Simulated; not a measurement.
# CdS: vibrational heat capacity

Hawleyite (CdS) in the cubic space group F4̄3m, with a = 5.757 Å. The phonons behind the curve were computed with LDA by density-functional perturbation theory on 3 × 3 × 3 wavevectors, at the computed lattice constants.

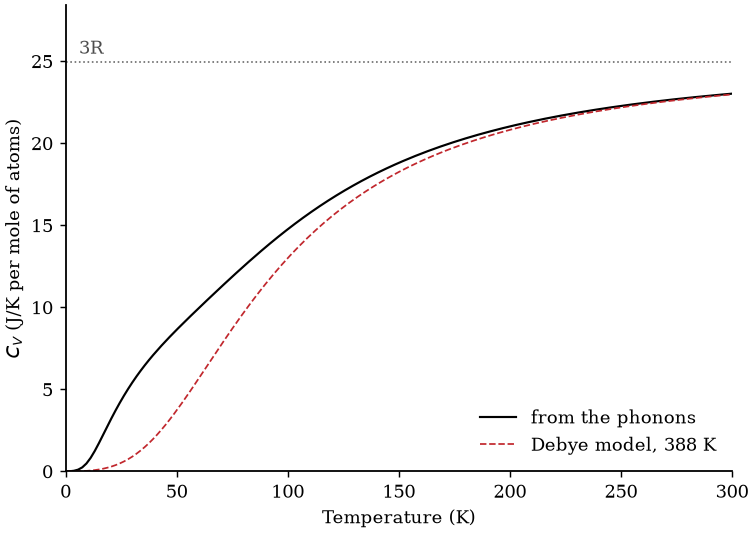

At 300 K the heat capacity is 23.0 J/K per mole of atoms, 92 % of the classical 3R = 24.9. It passes half of the classical value at 80 K. The highest phonon frequency is 309 cm⁻¹, which corresponds to 444 K: far below that temperature the stiffest modes are hardly excited. The dashed line is a Debye model with 388 K, taken from the second moment of the spectrum. It departs most near 41 K, where it is 5.1 J/K lower than the sum over the computed modes. The calculation is harmonic and at constant volume, so a measured heat capacity at constant pressure lies somewhat higher at high temperature.

The run (DFPT phonons, LDA, CdS, 2 atoms, k-mesh 9×9×9, cutoff 420 eV, q-mesh 3×3×3) took 79 s on 4 threads of Arm Neoverse V1, shared host.
